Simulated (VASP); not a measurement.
# The crystal structure of PtTe₂

PtTe₂, trigonal, space group P3̄m1 (No. 164), a = 4.035 Å and c = 5.089 Å. The picture shows the structure after relaxing cell and atoms with PBEsol in VASP.

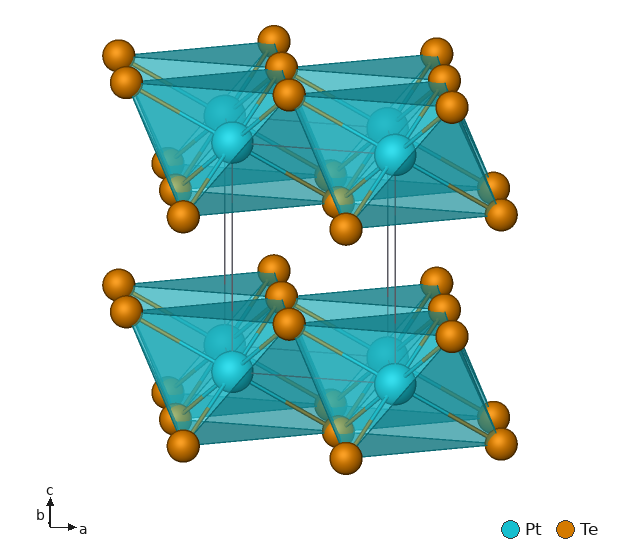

The Pt atoms sit inside the shaded polyhedra. Thin lines mark the conventional cell. Atoms beyond the cell are drawn where they complete the neighbours of those inside.

Around each Pt lie six Te, at the corners of a distorted octahedron, 2.69 Å away. The PtTe₆ octahedra share edges with one another. Each Te is bound to three Pt. The bonds drawn link the atoms into layers; none run from one layer to the next.

With 1 formula unit in a cell of 71.8 Å³ the density is 10.42 g/cm³.

Run time: 45 s on 2 MPI ranks of Intel Xeon 6975P-C (Granite Rapids), shared host (VASP, cell relaxation, PBEsol, Te2Pt, 3 atoms, k-mesh 10×10×8, cutoff 230 eV).
